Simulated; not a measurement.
**Charge state 0 of N_Ga in GaN (P6_3mc)**

Wanted: the geometry of N_Ga at charge 0 in GaN (P6_3mc), and the states that it brings. We take a cell of 72 host atoms with 1 Ga taken out and 1 N put in.

Program: an electronic-structure code. Level of theory: plane-wave PAW DFT, r2SCAN and HSE06; relaxation and single points of a defect supercell. Results are calculated unless marked as measured.

**1. The structure**

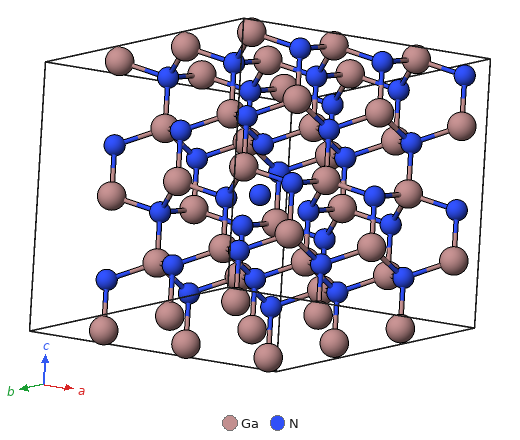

The starting structure, seen from a free direction (gallium pink, nitrogen blue). Some periodic images of atoms are drawn too.

The cell holds 72 atoms: 35 Ga and 37 N. Its edges and angles: a = 9.549 Å, b = 9.549 Å, c = 10.367 Å, α = 90.0°, β = 90.0°, γ = 120.0°. It derives from GaN (space group P6_3mc). Nearest the centre at fractional (0.444, 0.556, 0.500): N34 at 0.00 Å, N43 at 1.95 Å, N11 at 1.95 Å, N35 at 1.95 Å, N40 at 1.95 Å, Ga9 at 3.18 Å, Ga41 at 3.18 Å, Ga45 at 3.18 Å.

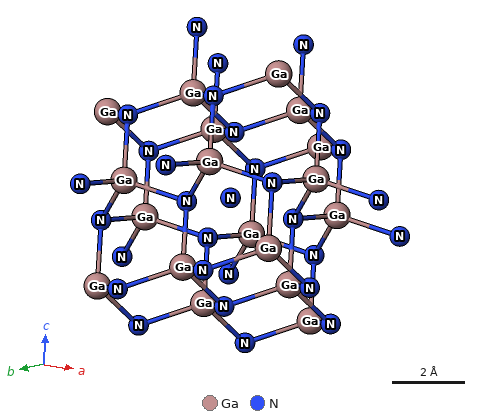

The atoms within 5 Å of the centre.

Structure file:

```xyz
72
Lattice="9.5493 0.0000 0.0000 -4.7746 8.2699 0.0000 0.0000 0.0000 10.3672" Properties=species:S:1:pos:R:3 pbc="T T T"
Ga    1.5915    0.9189    2.5871
Ga    0.0000    1.8377    5.1789
N     1.5915    0.9189    4.5403
N     0.0000    1.8377    1.9485
Ga    1.5915    0.9189    7.7707
Ga    0.0000    1.8377   10.3625
N     1.5915    0.9189    9.7239
N     0.0000    1.8377    7.1321
Ga    0.0000    3.6755    2.5871
Ga   -1.5916    4.5944    5.1789
N     0.0000    3.6755    4.5403
N    -1.5916    4.5944    1.9485
Ga    0.0000    3.6755    7.7707
Ga   -1.5916    4.5944   10.3625
N     0.0000    3.6755    9.7239
N    -1.5916    4.5944    7.1321
Ga   -1.5916    6.4322    2.5871
Ga   -3.1831    7.3510    5.1789
N    -1.5916    6.4322    4.5403
N    -3.1831    7.3510    1.9485
Ga   -1.5916    6.4322    7.7707
Ga   -3.1831    7.3510   10.3625
N    -1.5916    6.4322    9.7239
N    -3.1831    7.3510    7.1321
Ga    4.7747    0.9189    2.5871
Ga    3.1831    1.8377    5.1789
N     4.7747    0.9189    4.5403
N     3.1831    1.8377    1.9485
Ga    4.7747    0.9189    7.7707
Ga    3.1831    1.8377   10.3625
N     4.7747    0.9189    9.7239
N     3.1831    1.8377    7.1321
Ga    3.1832    3.6755    2.5871
N     1.5915    4.5944    5.1789
N     3.1832    3.6755    4.5403
N     1.5915    4.5944    1.9485
Ga    3.1832    3.6755    7.7707
Ga    1.5915    4.5944   10.3625
N     3.1832    3.6755    9.7239
N     1.5915    4.5944    7.1321
Ga    1.5916    6.4322    2.5871
Ga    0.0000    7.3510    5.1789
N     1.5916    6.4322    4.5403
N     0.0000    7.3510    1.9485
Ga    1.5916    6.4322    7.7707
Ga    0.0000    7.3510   10.3625
N     1.5916    6.4322    9.7239
N     0.0000    7.3510    7.1321
Ga    7.9577    0.9189    2.5871
Ga    6.3662    1.8377    5.1789
N     7.9577    0.9189    4.5403
N     6.3662    1.8377    1.9485
Ga    7.9577    0.9189    7.7707
Ga    6.3662    1.8377   10.3625
N     7.9577    0.9189    9.7239
N     6.3662    1.8377    7.1321
Ga    6.3662    3.6755    2.5871
Ga    4.7746    4.5944    5.1789
N     6.3662    3.6755    4.5403
N     4.7746    4.5944    1.9485
Ga    6.3662    3.6755    7.7707
Ga    4.7746    4.5944   10.3625
N     6.3662    3.6755    9.7239
N     4.7746    4.5944    7.1321
Ga    4.7746    6.4322    2.5871
Ga    3.1831    7.3510    5.1789
N     4.7746    6.4322    4.5403
N     3.1831    7.3510    1.9485
Ga    4.7746    6.4322    7.7707
Ga    3.1831    7.3510   10.3625
N     4.7746    6.4322    9.7239
N     3.1831    7.3510    7.1321
```

Known beforehand: the electronic dielectric constant, (5.84, 5.84, 6.02), and the static one, (10.10, 10.10, 11.18), computed on the host (DFPT, PBEsol).

The cell's shortest repeat is 9.5 Å.

**2. Relaxing the atoms, r2SCAN**

Random displacements of about 0.05 Å break the site symmetry at the start, so that the relaxation can reach a distorted minimum if there is one. Forces are taken at one point at (¼, ¼, ¼).

File q0.relax/input.yaml:

```yaml
crystal:
  lattice:
    - [3.18308641, 0.0, 0.0]
    - [-1.5915432, 2.75663369, 0.0]
    - [0.0, 0.0, 5.18358056]
  atoms:
    - { symbol: Ga, position: [0.666667, 0.333333, 0.499108] }
    - { symbol: Ga, position: [0.333333, 0.666667, 0.999108] }
    - { symbol: "N", position: [0.666667, 0.333333, 0.875892] }
    - { symbol: "N", position: [0.333333, 0.666667, 0.375892] }
  supercell: [3, 3, 2]
  defects: [{ substitution: { at: 33, symbol: "N" } }]
basis:
  ecutwfc: 500
  xc_grid: 2
hamiltonian:
  xc: r2scan
kpoints:
  mp_grid: { grid: [1, 1, 1], shift: [0.25, 0.25, 0.25] }
scf:
  occupations: { method: fixed }
  max_iter: 100
output:
  forces: true
  charged_corrections:
    epsilon: [5.84, 5.84, 6.02]
    static_epsilon: [10.1, 10.1, 11.18]
    defect_position: [0.444444, 0.555556, 0.499554]
relax:
  f_tol: 0.02
  max_steps: 60
  random_displacement: { amplitude: 0.05, seed: 2353 }
checkpoint:
  write: "../q0.relax.run"
  compress: false
  write_wavefunctions: true
  write_every: 100000
```

On the command line:

```bash
$ dft run input.yaml --threads 32 --pin off --max-ram 84787MiB --backend cuda --events-out ev --progress --plain --runs-dir out --max-vram 78GiB
```

Numbers of over 12 decimals in the logs are rounded to 6 here.

Output:

```text
[... repeated set-up lines and file paths are left out, and long positions are rounded to six places ...]
Engine: dft, aarch64-unknown-linux-gnu
Pseudopotentials: kind: paw
Pseudopotential: Ga, paw, valence charge 13, recommended cutoff 500 eV (meta_gga), Ga.paw
Pseudopotential: N, paw, valence charge 5, recommended cutoff 500 eV (meta_gga), N.paw
Functional definition: r2SCAN
  parameter k0 = 0.174
  parameter k1 = 0.065
  parameter a1 = 4.9479
  exchange = r2scan_x(k0 = k0, k1 = k1, a1 = a1)
  correlation = r2scan_c
[...]
Crystal: 72 atoms, lattice volume = 818.710 Å³
Basis set: ecut = 500 eV, 20899 PW (Γ), exchange–correlation on 144×144×160 points (8 copies of the dense FFT grid, shifted against one another)
Bands: 392, of which v1, the nominal top of the filled ones, is band 320 counted from 1 (319 counted from 0)
Symmetry: 1 space group operations
k-points: 1
Non-local potential: Ga, projectors of the file, l = 0: 2, l = 1: 2, l = 2: 3, l = 3: 1
Non-local potential: N, projectors of the file, l = 0: 2, l = 1: 2, l = 2: 1
PAW form: soft (Blöchl's): semilocal exchange-correlation on the pseudo side does not see the compensation charge
PAW frozen core: Ga, regenerated for the run's functional (the file was generated under x = pbe(κ = 0.804, μ = 0.219515), c = pbe(β = 0.066725))
PAW frozen core: N, regenerated for the run's functional (the file was generated under x = pbe(κ = 0.804, μ = 0.219515), c = pbe(β = 0.066725))
PAW one-centre angular grid: Ga, 590 points (default); XC on 160 Gauss nodes
PAW one-centre angular grid: N, 302 points (default); XC on 160 Gauss nodes
Initial density: superposition of atomic densities (neutral atoms: chi_scale 0, normalization atom), corrected by the library's trained network
Initial wavefunctions: pseudopotential atomic-orbital guess
[...]
Functional: x = r2scan, c = r2scan; τ floored in thin density (d = 2e-4 eV/Å³)
SCF iter   1: F=—  HF=-146934.189708 eV  |Δ(HF+E_count)|=         —  Δρ=1.32e-2  dr2=6.29e-1  dr2_τ=3.25e0  Hψ=1133
preconditioner: auto → Resta (q_TF=auto, 2.619 Å⁻¹)  ε∞=4.5  [insulator: Δε(μ)=1.941 eV  Ē_g=17.437 eV  n_scr=236 (ndim 8)  ℏωp=32.8 eV  f_vac=0.008  ε∞_Penn≈4.5]
SCF iter   2: F=—  HF=-146935.252012 eV  |Δ(HF+E_count)|=    1.06e0  Δρ=6.00e-3  dr2=2.03e-1  dr2_τ=2.14e-2  Hψ=752
[...]
SCF iter   9: F=-146935.238304 eV  HF=-146935.238304 eV  |Δ(HF+E_count)|=   3.67e-6  Δρ=7.38e-6  dr2=3.46e-7  dr2_τ=2.81e-8  Hψ=1149
SCF 1 converged in 9 iterations: F = -146935.238304 eV  dr2 = 3.46e-7
  greatest PAW one-centre occupation: 0.995 electrons in one spin orbital (limit 2), on the Ga atom at site 61 (counted from 0), in its partial waves of l = 2
relax step   1: F+E_penalty+E_count = -146935.23830396 eV  Δ(F+E_penalty+E_count) = +0.000e0 eV  max|allowed force component| = 1.677e0 eV/Å  Δτ_max = 0.0000 Å  (9 SCF iters, dr2 threshold 1.00e-5 eV, accepted)
[... the SCF cycles and remarks between the steps are left out from here to the last step ...]
relax step   2: F+E_penalty+E_count = -146936.45326506 eV  Δ(F+E_penalty+E_count) = -1.215e0 eV  max|allowed force component| = 8.230e-1 eV/Å  Δτ_max = 0.0602 Å  (7 SCF iters, dr2 threshold 1.00e-4 eV, accepted)
relax step   3: F+E_penalty+E_count = -146937.04900431 eV  Δ(F+E_penalty+E_count) = -5.957e-1 eV  max|allowed force component| = 9.551e-1 eV/Å  Δτ_max = 0.2000 Å  (8 SCF iters, dr2 threshold 4.23e-5 eV, accepted)
relax step   4: F+E_penalty+E_count = -146937.19327989 eV  Δ(F+E_penalty+E_count) = -1.443e-1 eV  max|allowed force component| = 9.848e-1 eV/Å  Δτ_max = 0.1412 Å  (7 SCF iters, dr2 threshold 1.00e-4 eV, accepted)
relax step   5: F+E_penalty+E_count = -146937.41920375 eV  Δ(F+E_penalty+E_count) = -2.259e-1 eV  max|allowed force component| = 1.680e0 eV/Å  Δτ_max = 0.1970 Å  (7 SCF iters, dr2 threshold 1.00e-4 eV, accepted)
relax step   6: F+E_penalty+E_count = -146937.52896923 eV  Δ(F+E_penalty+E_count) = -1.098e-1 eV  max|allowed force component| = 7.312e-1 eV/Å  Δτ_max = 0.0734 Å  (6 SCF iters, dr2 threshold 1.00e-4 eV, accepted)
relax step   7: F+E_penalty+E_count = -146937.58026205 eV  Δ(F+E_penalty+E_count) = -5.129e-2 eV  max|allowed force component| = 9.130e-1 eV/Å  Δτ_max = 0.2000 Å  (7 SCF iters, dr2 threshold 1.00e-4 eV, accepted)
relax step   8: F+E_penalty+E_count = -146937.63153817 eV  Δ(F+E_penalty+E_count) = -5.128e-2 eV  max|allowed force component| = 2.327e-1 eV/Å  Δτ_max = 0.0669 Å  (6 SCF iters, dr2 threshold 1.00e-4 eV, accepted)
relax step   9: F+E_penalty+E_count = -146937.64063324 eV  Δ(F+E_penalty+E_count) = -9.095e-3 eV  max|allowed force component| = 2.470e-1 eV/Å  Δτ_max = 0.0180 Å  (7 SCF iters, dr2 threshold 3.52e-6 eV, accepted)
relax step  10: F+E_penalty+E_count = -146937.76845390 eV  Δ(F+E_penalty+E_count) = -1.278e-1 eV  max|allowed force component| = 8.676e-1 eV/Å  Δτ_max = 0.1528 Å  (9 SCF iters, dr2 threshold 3.96e-6 eV, accepted)
relax step  11: F+E_penalty+E_count = -146937.88034859 eV  Δ(F+E_penalty+E_count) = -1.119e-1 eV  max|allowed force component| = 8.737e-1 eV/Å  Δτ_max = 0.0992 Å  (7 SCF iters, dr2 threshold 1.00e-4 eV, accepted)
relax step  12: F+E_penalty+E_count = -146937.93191487 eV  Δ(F+E_penalty+E_count) = -5.157e-2 eV  max|allowed force component| = 1.524e0 eV/Å  Δτ_max = 0.1952 Å  (7 SCF iters, dr2 threshold 1.00e-4 eV, accepted)
relax step  13: F+E_penalty+E_count = -146937.55928379 eV  Δ(F+E_penalty+E_count) = +3.726e-1 eV  max|allowed force component| = 3.996e0 eV/Å  Δτ_max = 0.2000 Å  (7 SCF iters, dr2 threshold 1.00e-4 eV, rejected (line search))
relax step  14: F+E_penalty+E_count = -146938.07762735 eV  Δ(F+E_penalty+E_count) = -1.457e-1 eV  max|allowed force component| = 6.482e-1 eV/Å  Δτ_max = 0.1000 Å  (10 SCF iters, accepted)
relax step  15: F+E_penalty+E_count = -146938.09567041 eV  Δ(F+E_penalty+E_count) = -1.804e-2 eV  max|allowed force component| = 8.245e-2 eV/Å  Δτ_max = 0.0537 Å  (6 SCF iters, dr2 threshold 7.60e-5 eV, accepted)
relax step  16: F+E_penalty+E_count = -146938.09517606 eV  Δ(F+E_penalty+E_count) = +4.944e-4 eV  max|allowed force component| = 1.811e-1 eV/Å  Δτ_max = 0.0254 Å  (8 SCF iters, dr2 threshold 4.25e-7 eV, rejected (line search))
[...]
SCF iter   1: F=—  HF=-146938.093526 eV  |Δ(HF+E_count)|=         —  Δρ=1.06e-3  dr2=3.66e-3  dr2_τ=8.21e-3  Hψ=993
[...]
SCF iter   7: F=-146938.097425 eV  HF=-146938.097425 eV  |Δ(HF+E_count)|=   1.04e-7  Δρ=2.82e-6  dr2=6.95e-8  dr2_τ=8.17e-9  Hψ=1320
SCF 17 converged in 7 iterations: F = -146938.097425 eV  dr2 = 6.95e-8
relax step  17: F+E_penalty+E_count = -146938.09742467 eV  Δ(F+E_penalty+E_count) = -1.754e-3 eV  max|allowed force component| = 1.767e-2 eV/Å  Δτ_max = 0.0109 Å  (7 SCF iters, accepted)
[...]
NSCF: frozen V_eff on 1 k-points
the band table was solved once a step of the walk had ended and its energy, with any forces and stress, was formed, with the checks that follow a solve (1891 applications of the Hamiltonian). They found nothing against the state; [...]
[...]
iter 1 solved again at ethr=1.11e-11 eV; its pass at ethr=3.10e-3 eV (dr2=7.11e-8 eV) is discarded
SCF iter   1: F=—  HF=-146938.097425 eV  |Δ(HF+E_count)|=         —  Δρ=2.82e-6  dr2=6.95e-8  dr2_τ=8.17e-9  Hψ=1408
[...]
SCF iter   2: F=-146938.097425 eV  HF=-146938.097425 eV  |Δ(HF+E_count)|=   1.46e-9  Δρ=1.22e-6  dr2=1.36e-8  dr2_τ=2.97e-9  Hψ=1145
SCF 18 converged in 2 iterations: F = -146938.097425 eV  dr2 = 1.36e-8
[...]
NSCF: frozen V_eff on 1 k-points
the band table was solved once a step of the walk had ended and its energy, with any forces and stress, was formed, with the checks that follow a solve (1479 applications of the Hamiltonian). They found nothing against the state; [...]
SCF converged after 2 iterations
Free energy (F): -146938.097425 eV
Harris-Foulkes:  -146938.097425 eV  (|F-HF|=1.75e-10)
Internal energy: -146938.097425 eV  (E = F + TS)
E sigma→0 (E₀):  -146938.097425 eV
Fermi energy:    9.965750 eV
--- Per-component energies (eV) ---
  E_band       = -650.359202
  E_kinetic    = 8902.608396
  E_local      = -69736.434999  (includes V_loc(G=0)·N_el)
  E_nonlocal   = 16767.587927
  E_hartree    = 32091.700647
  E_xc         = -4378.936828
  E_vxc        = -5194.295542  (∫ρ·V_xc dr)
  E_paw        = -75056.439501  (= ΣΔE_a)
  E_vpaw       = -15858.538602  (= ΣTr[D̂ρ^β])
  E_aug_tail   = -0.000755  (compensation charges beyond the density's cutoff)
  E_vtau       = 285.314223  (kinetic-family band-sum trace: ∫τ·v_τ [+ j·A + Jᵃ·Aᵃ] dr)
  E_ewald      = -55504.230978
  E_core_change = -23.951335  (= ΣΔE_core)
  E_smearing   = -0.000000  (= −TS)
  E_closure    = 0.000000  (closes the sum)
  Σ components = -146938.097425   (vs F -146938.097425, Δ=0.00e0)
--- Forces (eV/Å), atoms counted from 1 ---
  atom   1  Ga     0.00516710    -0.00200329    -0.00360555
  atom   2  Ga     0.00460516    -0.00981907    -0.00059088
  [... 4 atoms left out ...]
  [... 66 more lines of this table ...]
  max |Σ_I F_I| component: 6.33e-3 eV/Å
--- Band table (eV) ---
  k-point 0: bands = ["-13.5627", "-7.3704", "-7.1808", "-7.1334", "-7.0597", "-6.9583", "-6.8837", "-6.8525", "-6.7914", "-6.7655", [... rest cut ...]
--- Relaxed structure (17 steps of the walk, 15 accepted, 0 SCFs on fresh bases) ---
  F+E_penalty+E_count = -146938.09742467 eV   max|allowed force component| = 1.767e-2 eV/Å
  atoms:
    - { symbol: Ga, position: [0.222332, 0.109968, 0.250071] }
    - { symbol: Ga, position: [0.118697, 0.228930, 0.499999] }
    [... 4 atoms left out ...]
  [... 66 more lines of this table ...]
```

Elapsed: 12 s, on 1 × NVIDIA GB200 with 32 threads of Arm Neoverse V2, shared host; peak memory 1.8 GiB; 48 s of CPU time.

The steps of the relaxation:

| step | energy less that of the first step (eV) | largest force component (eV/Å) |
| --- | --- | --- |
| 1 | 0.0000 | 1.6770 |
| 2 | -1.2150 | 0.8230 |
| 3 | -1.8107 | 0.9551 |
| 4 | -1.9550 | 0.9848 |
| 5 | -2.1809 | 1.6803 |
| 6 | -2.2907 | 0.7312 |
| 7 | -2.3420 | 0.9130 |
| 8 | -2.3932 | 0.2327 |
| 9 | -2.4023 | 0.2470 |
| 10 | -2.5302 | 0.8676 |
| 11 | -2.6420 | 0.8737 |
| 12 | -2.6936 | 1.5237 |
| 13 | -2.3210 | 3.9955 |
| 14 | -2.8393 | 0.6482 |
| 15 | -2.8574 | 0.0825 |
| 16 | -2.8569 | 0.1811 |
| 17 | -2.8591 | 0.0177 |

Relaxation steps 13, 16 were tried and not accepted.

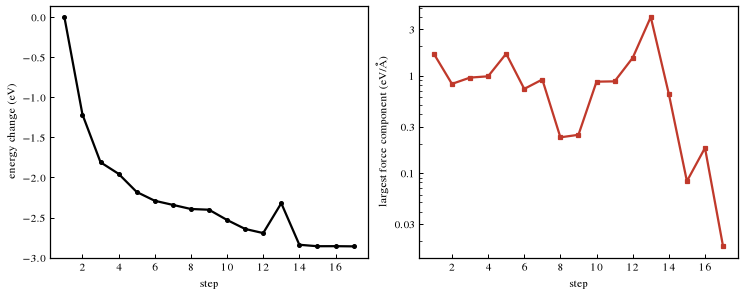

Energy and largest force along the relaxation.

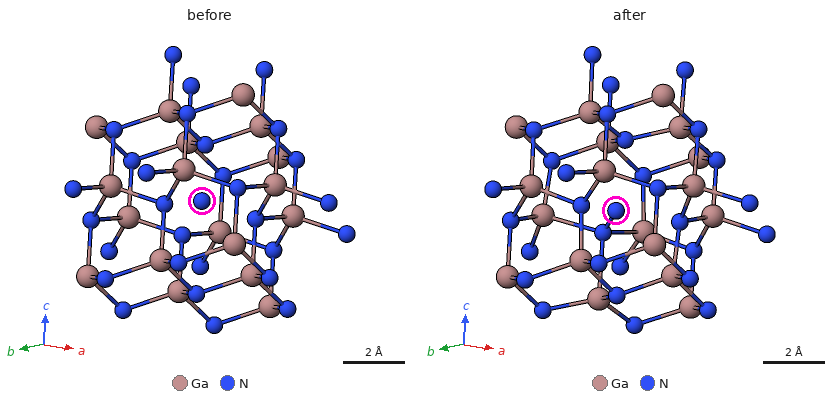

Before and after: the atoms that start within 5 Å of the centre. N34, which moves most, is ringed if it is among them.

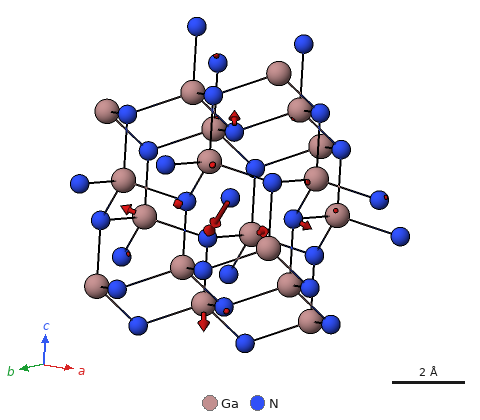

Displacements in the relaxation from the typed sites near the centre, exaggerated, the mean shift taken out; the longest in the cell stands for 0.54 Å.

The atoms that moved most (Å, from the sites as typed, ahead of the random displacement, the mean shift of all atoms taken out):

| atom | dx | dy | dz | length |
| --- | --- | --- | --- | --- |
| N34 | -0.010 | 0.510 | -0.170 | 0.538 |
| Ga41 | -0.002 | -0.050 | -0.252 | 0.257 |
| N43 | -0.052 | -0.220 | 0.036 | 0.229 |
| Ga42 | -0.169 | 0.074 | 0.081 | 0.202 |
| Ga66 | 0.164 | 0.080 | 0.083 | 0.200 |
| N40 | 0.000 | 0.028 | 0.196 | 0.198 |
| N35 | 0.133 | -0.062 | -0.077 | 0.166 |
| N11 | -0.116 | -0.052 | -0.064 | 0.142 |

The largest force component ends at 0.0177 eV/Å, within the tolerance of 0.02 eV/Å. The energy fell by 2.86 eV, counted from the randomly displaced start.

Neighbours of N34 at the end:

| atom | distance (Å) |
| --- | --- |
| N43 | 1.189 |
| N11 | 2.315 |
| N35 | 2.352 |
| N40 | 2.369 |
| Ga42 | 2.918 |
| Ga66 | 2.931 |
| Ga41 | 2.963 |
| Ga45 | 3.092 |

Among the atoms that came to bonding distance: N43–N34 1.19 Å (from 1.95).

(Continued in part 2 of 2.)

[Logs are printed without paths, hosts, clocks, repeated set-up lines and the standing remarks that a program may print on its own settings, such as how far it seeks lower states.]

[Hosts, paths, dates, database ids (printed as entryN), source tags and the programs' standing remarks are cut or masked in the printed files.]

[A defect's name tells the site on which it was built; relaxed atoms can leave that site.]

[For some hosts the program warned that the k-mesh of the response run may be too coarse for force constants and the static dielectric constant; such warnings are not shown here.]
